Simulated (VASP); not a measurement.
# Band structure of CrO₂ by spin

CrO₂, tetragonal, space group P4₂/mnm (No. 136), a = 4.424 Å and c = 2.949 Å. A PBEsol+U calculation by VASP (5 × 5 × 7 k-points). The cell of 6 atoms carries a moment of 4.00 μB. Zero is the Fermi level, the same for both spins.

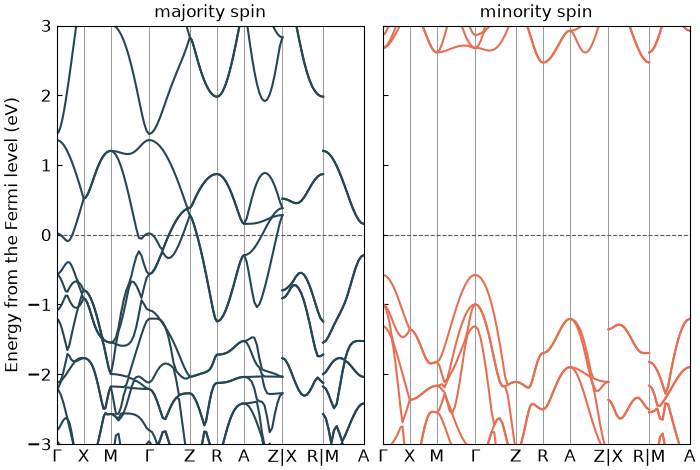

Three majority bands cross the Fermi level. The minority spin has a gap of 3.04 eV at the Fermi level on these lines, from −0.58 to 2.47 eV. So on these lines only one spin has states at the Fermi level, the mark of a half-metal. The bands are those of this one magnetic state; whether another order of the moments lies lower isn't tested here.

Measured cost: 39 s on 8 MPI ranks of AMD EPYC 9R45 (Zen 5), shared host (VASP, SCF and bands, PBEsol+U, spin-polarised, CrO2, 6 atoms, k-mesh 5×5×7, cutoff 520 eV).
